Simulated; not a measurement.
# CHAlO+ (doublet): one geometry, many settings

What do other methods and options give for CHAlO+ (doublet) at this geometry, and how long do they take?

Method: the settings change from run to run; program: unnamed code, Gaussian basis.

31 further runs of the same task are left out: 15 that didn't finish, 16 set aside as unsound or not needed.

## 1. The system

The geometry is a PBE0/def2-TZVP stationary point (not a proven minimum) of the parent state, kept for this charge and spin.

4 atoms, charge 1, spin multiplicity 2.

Atoms are counted from 1 here; the program's logs count them from 0.

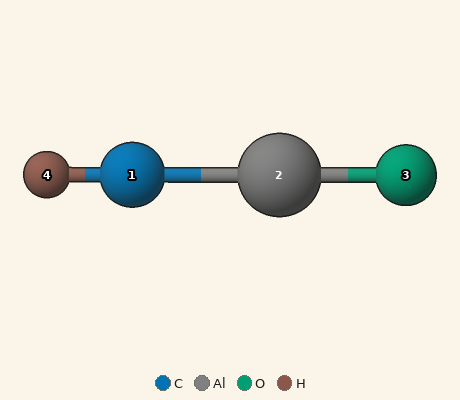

The structure; carbon blue, aluminium grey, oxygen teal, hydrogen brown; atoms are numbered from 1 in the order of the file.

Coordinates:

```xyz
4

C     0.00000    0.00000    1.05769
Al    0.00000    0.00000   -0.79917
O     0.00000    0.00000   -2.39602
H     0.00000    0.00000    2.13750
```

## 2. MP2 on ROHF/cc-pVDZ

The input, in.yaml:

```yaml
crystal:
  periodic: [false, false, false]
  atoms:
    - {symbol: C, position_ang: [0.000000, 0.000000, 1.057693]}
    - {symbol: Al, position_ang: [0.000000, 0.000000, -0.799174]}
    - {symbol: O, position_ang: [0.000000, 0.000000, -2.396024]}
    - {symbol: H, position_ang: [0.000000, 0.000000, 2.137505]}
basis:
  gaussian: {orbitals: cc-pVDZ}
total_charge: 1
magnetization: {spin_polarized: false, initial_magnetization: 1}
correlation: {method: mp2, electrons: valence}
output: {forces: true}
```

Started as:

```
> dft run in.yaml --threads 1 --pin off --events-out ev --progress --plain --max-ram 2393MiB
```

What it wrote:

```text
Functional definition: HF
  name "HF"
  cite "Fock, Z. Phys. 61, 126 (1930) doi:10.1007/BF01340294"
  parent pbe
  exchange = exact_x
  correlation = 0
486 factors; integrals over basis functions are off by at most 6.9e-4 eV
mean field evaluation 1: about -9637.2153 eV, gradient 7.9e1 eV
mean field evaluation 2: about -9637.2182 eV, gradient 7.9e1 eV
mean field evaluation 4: about -9649.0754 eV, gradient 2.8e1 eV
mean field evaluation 8: about -9652.2247 eV, gradient 6.6e-1 eV
mean field evaluation 16: about -9652.2408 eV, gradient 1.0e-5 eV
mean field evaluation 32: about -9653.4114 eV, gradient 3.1e-3 eV
mean field evaluation 64: about -9652.2548 eV, gradient 7.2e-1 eV
mean field evaluation 96: about -9653.5131 eV, gradient 2.1e-1 eV
mean field evaluation 128: about -9653.3611 eV, gradient 2.7e0 eV
mean field evaluation 160: about -9651.9911 eV, gradient 4.9e0 eV
mean field evaluation 192: about -9650.0029 eV, gradient 1.0e1 eV
mean field -9653.51473282 eV, -354.7601230437 hartree, gradient 1.1e-6 eV, S^2 0.750000; 16 other end points of the search recorded, 0 dependent functions left out
mean field evaluation 224: about -9650.1179 eV, gradient 1.6e1 eV
unrestricted determinant -9655.63356821 eV, -354.8379888081 hartree, S^2 1.7757
7 core orbitals not correlated: weight in the atoms' cores, before any rotation towards them, 1.000 or more for the frozen orbitals, at most 0.000 for the correlated occupied ones
reference -9653.51473282 eV, -354.7601230437 hartree; 7, 6 occupied and 37, 38 virtual orbitals, 486 factors
second order -7.48720697 eV of doubles, -0.06715216 eV of singles
the calculation of the forces begins
Total energy: -9661.06909195 eV, -355.0377406213 hartree
Atom 0 at     0.000000     0.000000     1.057693 Å, force     0.000000    -0.000000    -0.920935 eV/Å
Atom 1 at     0.000000     0.000000    -0.799174 Å, force    -0.000000     0.000000     6.390473 eV/Å
Atom 2 at     0.000000     0.000000    -2.396024 Å, force    -0.000000    -0.000000    -5.988159 eV/Å
Atom 3 at     0.000000     0.000000     2.137505 Å, force    -0.000000     0.000000     0.518620 eV/Å
Dipole moment:    -0.000000    -0.000000     0.680210 e Å
```

Run time: 12 s. Hardware: 1 thread of AMD EPYC, shared host.

## 3. NEVPT4(SD)(3,4)/6-31G

Changes to in.yaml since step 2:

```diff
@@ -8,6 +8,5 @@
 basis:
-  gaussian: {orbitals: cc-pVDZ}
+  gaussian: {orbitals: 6-31G}
 total_charge: 1
 magnetization: {spin_polarized: false, initial_magnetization: 1}
-correlation: {method: mp2, electrons: valence}
-output: {forces: true}
+correlation: {method: fic_nevpt4_sd, electrons: valence, active_space: {window: {electrons: 3, orbitals: 4}}}
```

Same command.

What it wrote:

```text
Functional definition: HF
  name "HF"
  cite "Fock, Z. Phys. 61, 126 (1930) doi:10.1007/BF01340294"
  parent pbe
  exchange = exact_x
  correlation = 0
373 factors; integrals over basis functions are off by at most 2.4e-4 eV
mean field evaluation 1: about -9634.5875 eV, gradient 7.9e1 eV
mean field evaluation 2: about -9634.5971 eV, gradient 7.9e1 eV
mean field evaluation 4: about -9646.8412 eV, gradient 2.8e1 eV
mean field evaluation 8: about -9650.2046 eV, gradient 6.3e-1 eV
mean field evaluation 16: about -9650.2259 eV, gradient 1.9e-6 eV
mean field evaluation 32: about -9651.0829 eV, gradient 8.5e-3 eV
mean field evaluation 64: about -9641.5019 eV, gradient 3.5e1 eV
mean field evaluation 96: about -9651.2146 eV, gradient 7.4e-1 eV
mean field evaluation 128: about -9651.0839 eV, gradient 1.8e-1 eV
mean field evaluation 160: about -9639.7187 eV, gradient 8.4e-1 eV
mean field evaluation 192: about -9639.2011 eV, gradient 6.1e1 eV
mean field -9651.25317722 eV, -354.6770124086 hartree, gradient 4.8e-6 eV, S^2 0.750000; 16 other end points of the search recorded, 0 dependent functions left out
reference -9651.25317722 eV, -354.6770124086 hartree; 14, 13 occupied and 19, 20 virtual orbitals, 373 factors
state -9653.13901798 eV, -354.7463157783 hartree
state -9653.13901798 eV, -354.7463157783 hartree; corrected -9658.17830395 eV, -354.9315061217 hartree
Total energy: -9658.17830395 eV, -354.9315061217 hartree
```

Wall time 15 s (1 thread of AMD EPYC, shared host).

From the report: 12 determinants; active occupations 1.18, 1.00, 0.82, 0.00.

## 4. MRCISD+Q(relaxed)(5,3)/6-31G

Changes to in.yaml since step 3:

```diff
@@ -11,2 +11,2 @@
 magnetization: {spin_polarized: false, initial_magnetization: 1}
-correlation: {method: fic_nevpt4_sd, electrons: valence, active_space: {window: {electrons: 3, orbitals: 4}}}
+correlation: {method: fic_mrcisd_q_relaxed, electrons: outside_noble_gas, active_space: {window: {electrons: 5, orbitals: 3}, states: [{multiplicity: 2, weights: [1, 0.5, 0.5]}], root: 1}}
```

Same command.

What it wrote:

```text
Functional definition: HF
  name "HF"
  cite "Fock, Z. Phys. 61, 126 (1930) doi:10.1007/BF01340294"
  parent pbe
  exchange = exact_x
  correlation = 0
647 factors; integrals over basis functions are off by at most 1.9e-7 eV
mean field evaluation 1: about -9634.5872 eV, gradient 7.9e1 eV
mean field evaluation 2: about -9634.5972 eV, gradient 7.9e1 eV
mean field evaluation 4: about -9646.8413 eV, gradient 2.8e1 eV
mean field evaluation 8: about -9650.2049 eV, gradient 6.3e-1 eV
mean field evaluation 16: about -9650.2262 eV, gradient 1.9e-6 eV
mean field evaluation 32: about -9651.0832 eV, gradient 8.5e-3 eV
mean field evaluation 64: about -9641.5021 eV, gradient 3.5e1 eV
mean field evaluation 96: about -9651.2147 eV, gradient 7.5e-1 eV
mean field evaluation 128: about -9651.0842 eV, gradient 1.8e-1 eV
mean field evaluation 160: about -9639.7190 eV, gradient 8.4e-1 eV
mean field evaluation 192: about -9639.2019 eV, gradient 6.1e1 eV
mean field -9651.25344945 eV, -354.6770224128 hartree, gradient 4.9e-6 eV, S^2 0.750000; 16 other end points of the search recorded, 0 dependent functions left out
reference -9651.25344945 eV, -354.6770224128 hartree; 14, 13 occupied and 19, 20 virtual orbitals, 647 factors
state -9651.22466881 eV, -354.6759647437 hartree
state -9651.03131100 eV, -354.6688589754 hartree
state -9650.02767115 eV, -354.6319758910 hartree
contracted CI cycle   1: correlation 0.00000000 eV, 0.0000000000 hartree, residual 1.92e1 eV
contracted CI cycle   2: correlation -4.74286611 eV, -0.1742971146 hartree, residual 3.23e0 eV
contracted CI cycle   3: correlation -4.96063169 eV, -0.1822998522 hartree, residual 1.67e0 eV
contracted CI cycle   4: correlation -5.01584463 eV, -0.1843288903 hartree, residual 7.20e-1 eV
contracted CI cycle   5: correlation -5.03217256 eV, -0.1849289305 hartree, residual 4.06e-1 eV
contracted CI cycle   6: correlation -5.03794050 eV, -0.1851408985 hartree, residual 2.20e-1 eV
contracted CI cycle   7: correlation -5.03946998 eV, -0.1851971060 hartree, residual 1.02e-1 eV
contracted CI cycle   8: correlation -5.03972489 eV, -0.1852064738 hartree, residual 4.25e-2 eV
contracted CI cycle   9: correlation -5.03977425 eV, -0.1852082877 hartree, residual 1.91e-2 eV
contracted CI cycle  10: correlation -5.03978477 eV, -0.1852086742 hartree, residual 1.15e-2 eV
contracted CI cycle  11: correlation -5.03978827 eV, -0.1852088030 hartree, residual 6.90e-3 eV
contracted CI cycle  12: correlation -5.03978943 eV, -0.1852088456 hartree, residual 3.05e-3 eV
contracted CI cycle  13: correlation -5.03978963 eV, -0.1852088528 hartree, residual 1.18e-3 eV
state -9651.22466881 eV, -354.6759647437 hartree; corrected -9656.86109964 eV, -354.8830997562 hartree
contracted CI cycle   1: correlation 0.00000000 eV, 0.0000000000 hartree, residual 1.91e1 eV
contracted CI cycle   2: correlation -4.70415206 eV, -0.1728743995 hartree, residual 2.93e0 eV
contracted CI cycle   3: correlation -4.88721278 eV, -0.1796017568 hartree, residual 9.69e-1 eV
contracted CI cycle   4: correlation -4.90619914 eV, -0.1802994929 hartree, residual 3.16e-1 eV
contracted CI cycle   5: correlation -4.90905317 eV, -0.1804043766 hartree, residual 1.49e-1 eV
contracted CI cycle   6: correlation -4.91004477 eV, -0.1804408171 hartree, residual 1.19e-1 eV
contracted CI cycle   7: correlation -4.91047807 eV, -0.1804567408 hartree, residual 6.46e-2 eV
contracted CI cycle   8: correlation -4.91057060 eV, -0.1804601411 hartree, residual 2.38e-2 eV
contracted CI cycle   9: correlation -4.91058189 eV, -0.1804605558 hartree, residual 9.05e-3 eV
contracted CI cycle  10: correlation -4.91058348 eV, -0.1804606142 hartree, residual 3.46e-3 eV
contracted CI cycle  11: correlation -4.91058379 eV, -0.1804606259 hartree, residual 1.70e-3 eV
state -9651.03131100 eV, -354.6688589754 hartree; corrected -9656.40207818 eV, -354.8662310288 hartree
contracted CI cycle   1: correlation 0.00000000 eV, 0.0000000000 hartree, residual 1.92e1 eV
contracted CI cycle   2: correlation -4.76453010 eV, -0.1750932517 hartree, residual 3.05e0 eV
contracted CI cycle   3: correlation -4.96481622 eV, -0.1824536310 hartree, residual 1.20e0 eV
contracted CI cycle   4: correlation -4.99072707 eV, -0.1834058369 hartree, residual 4.93e-1 eV
contracted CI cycle   5: correlation -4.99577581 eV, -0.1835913747 hartree, residual 2.28e-1 eV
contracted CI cycle   6: correlation -4.99736807 eV, -0.1836498894 hartree, residual 1.23e-1 eV
contracted CI cycle   7: correlation -4.99795876 eV, -0.1836715965 hartree, residual 8.64e-2 eV
contracted CI cycle   8: correlation -4.99814034 eV, -0.1836782695 hartree, residual 5.04e-2 eV
contracted CI cycle   9: correlation -4.99819947 eV, -0.1836804425 hartree, residual 2.14e-2 eV
contracted CI cycle  10: correlation -4.99821175 eV, -0.1836808941 hartree, residual 1.01e-2 eV
contracted CI cycle  11: correlation -4.99821405 eV, -0.1836809785 hartree, residual 3.76e-3 eV
contracted CI cycle  12: correlation -4.99821441 eV, -0.1836809917 hartree, residual 1.58e-3 eV
state -9650.02767115 eV, -354.6319758910 hartree; corrected -9655.51833042 eV, -354.8337538974 hartree
Total energy: -9656.40207818 eV, -354.8662310288 hartree
```

Wall time 11 s (1 thread of AMD EPYC, shared host).

From the report: 2 determinants; active occupations (of the averaged states) 1.75, 1.75, 1.50.

## 5. MP2 on ROHF/cc-pVDZ

The input, in.yaml:

```yaml
crystal:
  periodic: [false, false, false]
  atoms:
    - {symbol: C, position_ang: [0.000000, 0.000000, 1.057693]}
    - {symbol: Al, position_ang: [0.000000, 0.000000, -0.799174]}
    - {symbol: O, position_ang: [0.000000, 0.000000, -2.396024]}
    - {symbol: H, position_ang: [0.000000, 0.000000, 2.137505]}
basis:
  gaussian: {orbitals: cc-pVDZ}
total_charge: 1
magnetization: {spin_polarized: false, initial_magnetization: 1}
correlation: {method: mp2, electrons: outside_noble_gas}
```

Launched as before.

What it wrote:

```text
Functional definition: HF
  name "HF"
  cite "Fock, Z. Phys. 61, 126 (1930) doi:10.1007/BF01340294"
  parent pbe
  exchange = exact_x
  correlation = 0
486 factors; integrals over basis functions are off by at most 6.9e-4 eV
mean field evaluation 1: about -9637.2153 eV, gradient 7.9e1 eV
mean field evaluation 2: about -9637.2182 eV, gradient 7.9e1 eV
mean field evaluation 4: about -9649.0754 eV, gradient 2.8e1 eV
mean field evaluation 8: about -9652.2247 eV, gradient 6.6e-1 eV
mean field evaluation 16: about -9652.2408 eV, gradient 1.0e-5 eV
mean field evaluation 32: about -9653.4114 eV, gradient 3.1e-3 eV
mean field evaluation 64: about -9652.2548 eV, gradient 7.2e-1 eV
mean field evaluation 96: about -9653.5131 eV, gradient 2.1e-1 eV
mean field evaluation 128: about -9653.3611 eV, gradient 2.7e0 eV
mean field evaluation 160: about -9651.9911 eV, gradient 4.9e0 eV
mean field evaluation 192: about -9650.0029 eV, gradient 1.0e1 eV
mean field -9653.51473282 eV, -354.7601230437 hartree, gradient 1.1e-6 eV, S^2 0.750000; 16 other end points of the search recorded, 0 dependent functions left out
mean field evaluation 224: about -9650.1179 eV, gradient 1.6e1 eV
unrestricted determinant -9655.63356821 eV, -354.8379888081 hartree, S^2 1.7757
7 core orbitals not correlated: weight in the atoms' cores, before any rotation towards them, 1.000 or more for the frozen orbitals, at most 0.000 for the correlated occupied ones
reference -9653.51473282 eV, -354.7601230437 hartree; 7, 6 occupied and 37, 38 virtual orbitals, 486 factors
second order -7.48720697 eV of doubles, -0.06715216 eV of singles
Total energy: -9661.06909195 eV, -355.0377406213 hartree
```

It took 11 s on 1 thread of AMD EPYC, shared host.

## 6. CISD/cc-pVDZ

Changes to in.yaml since step 5:

```diff
@@ -11,2 +11,4 @@
 magnetization: {spin_polarized: false, initial_magnetization: 1}
-correlation: {method: mp2, electrons: outside_noble_gas}
+correlation: {active_space: {ras: {orbitals: [6, 1, 37], electrons: 13, max_holes: 2, max_particles: 2}, fixed_orbitals: true}}
+scf: {lower_state_search: off}
+output: {forces: true}
```

Same command.

What it wrote:

```text
Functional definition: HF
  name "HF"
  cite "Fock, Z. Phys. 61, 126 (1930) doi:10.1007/BF01340294"
  parent pbe
  exchange = exact_x
  correlation = 0
these checks for a lower state are left out or cut short: starts, cluster_reference, orbital_swaps, neighbouring_geometries, increment
486 factors; integrals over basis functions are off by at most 6.9e-4 eV
mean field evaluation 1: about -9637.2153 eV, gradient 7.9e1 eV
mean field evaluation 2: about -9637.2182 eV, gradient 7.9e1 eV
mean field evaluation 4: about -9649.0754 eV, gradient 2.8e1 eV
mean field evaluation 8: about -9652.2247 eV, gradient 6.6e-1 eV
mean field evaluation 16: about -9652.2408 eV, gradient 1.0e-5 eV
mean field -9652.24084488 eV, -354.7133085253 hartree, gradient 1.7e-6 eV, S^2 0.750000; 0 other end points of the search recorded, 0 dependent functions left out
reference -9652.24084488 eV, -354.7133085253 hartree; 14, 13 occupied and 37, 38 virtual orbitals, 486 factors
state -9661.05864927 eV, -355.0373568597 hartree
the calculation of the forces begins
Total energy: -9661.05864927 eV, -355.0373568597 hartree
Atom 0 at     0.000000     0.000000     1.057693 Å, force    -0.000000    -0.000000     1.457861 eV/Å
Atom 1 at     0.000000     0.000000    -0.799174 Å, force     0.000000    -0.000000    -0.774065 eV/Å
Atom 2 at     0.000000     0.000000    -2.396024 Å, force    -0.000000     0.000000    -1.450114 eV/Å
Atom 3 at     0.000000     0.000000     2.137505 Å, force    -0.000000    -0.000000     0.766318 eV/Å
Dipole moment:    -0.000000    -0.000000     1.945076 e Å
Checks for a lower state left out: starts, cluster_reference, orbital_swaps, neighbouring_geometries, increment
```

Wall time 27 s (1 thread of AMD EPYC, shared host).

From the report: 35,247 determinants.

## 7. MRCISD+Q(9,7)/STO-3G

The input, in.yaml:

```yaml
crystal:
  periodic: [false, false, false]
  atoms:
    - {symbol: C, position_ang: [0.000000, 0.000000, 1.057693]}
    - {symbol: Al, position_ang: [0.000000, 0.000000, -0.799174]}
    - {symbol: O, position_ang: [0.000000, 0.000000, -2.396024]}
    - {symbol: H, position_ang: [0.000000, 0.000000, 2.137505]}
basis:
  gaussian: {orbitals: STO-3G}
total_charge: 1
magnetization: {spin_polarized: false, initial_magnetization: 1}
correlation: {method: fic_mrcisd_q, electrons: all, active_space: {window: {electrons: 9, orbitals: 7}}}
scf: {lower_state_search: off}
```

The command is unchanged.

What it wrote:

```text
Functional definition: HF
  name "HF"
  cite "Fock, Z. Phys. 61, 126 (1930) doi:10.1007/BF01340294"
  parent pbe
  exchange = exact_x
  correlation = 0
these checks for a lower state are left out or cut short: stability, starts, cluster_reference, orbital_swaps, neighbouring_geometries, increment
243 factors; integrals over basis functions are off by at most 4.9e-5 eV
mean field evaluation 1: about -9520.3430 eV, gradient 4.8e1 eV
mean field evaluation 2: about -9520.3490 eV, gradient 4.8e1 eV
mean field evaluation 4: about -9531.0070 eV, gradient 3.3e1 eV
mean field evaluation 8: about -9536.1862 eV, gradient 1.8e0 eV
mean field evaluation 16: about -9536.2062 eV, gradient 2.9e-6 eV
mean field -9536.20617227 eV, -350.4491129583 hartree, gradient 2.9e-6 eV, S^2 0.750000; 0 other end points of the search recorded, 0 dependent functions left out
reference -9536.20617227 eV, -350.4491129583 hartree; 14, 13 occupied and 6, 7 virtual orbitals, 243 factors
state -9539.58756540 eV, -350.5733768638 hartree
contracted CI cycle   1: correlation 0.00000000 eV, 0.0000000000 hartree, residual 1.13e1 eV
contracted CI cycle   2: correlation -1.97785696 eV, -0.0726849027 hartree, residual 3.21e0 eV
contracted CI cycle   3: correlation -2.18253953 eV, -0.0802068484 hartree, residual 9.57e-1 eV
contracted CI cycle   4: correlation -2.19950332 eV, -0.0808302562 hartree, residual 2.92e-1 eV
contracted CI cycle   5: correlation -2.20119368 eV, -0.0808923757 hartree, residual 1.09e-1 eV
contracted CI cycle   6: correlation -2.20153978 eV, -0.0809050947 hartree, residual 5.85e-2 eV
contracted CI cycle   7: correlation -2.20164552 eV, -0.0809089806 hartree, residual 3.40e-2 eV
contracted CI cycle   8: correlation -2.20167675 eV, -0.0809101283 hartree, residual 1.88e-2 eV
contracted CI cycle   9: correlation -2.20168513 eV, -0.0809104363 hartree, residual 8.43e-3 eV
contracted CI cycle  10: correlation -2.20168674 eV, -0.0809104954 hartree, residual 3.98e-3 eV
contracted CI cycle  11: correlation -2.20168705 eV, -0.0809105069 hartree, residual 1.62e-3 eV
state -9539.58756540 eV, -350.5733768638 hartree; corrected -9541.92599118 eV, -350.6593124261 hartree
Total energy: -9541.92599118 eV, -350.6593124261 hartree
Checks for a lower state left out: stability, starts, cluster_reference, orbital_swaps, neighbouring_geometries, increment
```

It took 6 s on 1 thread of AMD EPYC, shared host.

From the report: 169 determinants; active occupations 2.00, 2.00, 1.96, 1.19, 1.00, 0.81, 0.04.

## 8. CISDT/STO-3G

Changes to in.yaml since step 7:

```diff
@@ -11,3 +11,4 @@
 magnetization: {spin_polarized: false, initial_magnetization: 1}
-correlation: {method: fic_mrcisd_q, electrons: all, active_space: {window: {electrons: 9, orbitals: 7}}}
+correlation: {active_space: {ras: {orbitals: [6, 1, 6], electrons: 13, max_holes: 3, max_particles: 3}, fixed_orbitals: true}}
 scf: {lower_state_search: off}
+output: {forces: true}
```

The command is unchanged.

What it wrote:

```text
Functional definition: HF
  name "HF"
  cite "Fock, Z. Phys. 61, 126 (1930) doi:10.1007/BF01340294"
  parent pbe
  exchange = exact_x
  correlation = 0
these checks for a lower state are left out or cut short: starts, cluster_reference, orbital_swaps, neighbouring_geometries, increment
243 factors; integrals over basis functions are off by at most 4.9e-5 eV
mean field evaluation 1: about -9520.3430 eV, gradient 4.8e1 eV
mean field evaluation 2: about -9520.3490 eV, gradient 4.8e1 eV
mean field evaluation 4: about -9531.0070 eV, gradient 3.3e1 eV
mean field evaluation 8: about -9536.1862 eV, gradient 1.8e0 eV
mean field evaluation 16: about -9536.2062 eV, gradient 2.9e-6 eV
mean field -9536.41959077 eV, -350.4569559434 hartree, gradient 1.6e-6 eV, S^2 0.750000; 1 other end points of the search recorded, 0 dependent functions left out
reference -9536.41959077 eV, -350.4569559434 hartree; 14, 13 occupied and 6, 7 virtual orbitals, 243 factors
state -9541.60973450 eV, -350.6476902075 hartree
the calculation of the forces begins
Total energy: -9541.60973450 eV, -350.6476902075 hartree
Atom 0 at     0.000000     0.000000     1.057693 Å, force    -0.000000    -0.000000    -2.617879 eV/Å
Atom 1 at     0.000000     0.000000    -0.799174 Å, force    -0.000000    -0.000000     6.473192 eV/Å
Atom 2 at     0.000000     0.000000    -2.396024 Å, force     0.000000     0.000000    -4.999296 eV/Å
Atom 3 at     0.000000     0.000000     2.137505 Å, force     0.000000     0.000000     1.143983 eV/Å
Dipole moment:    -0.000000     0.000000     0.282908 e Å
Checks for a lower state left out: starts, cluster_reference, orbital_swaps, neighbouring_geometries, increment
```

Wall time 8 s (1 thread of AMD EPYC, shared host).

From the report: 21,010 determinants.

(Part 1 of 2 ends here.)
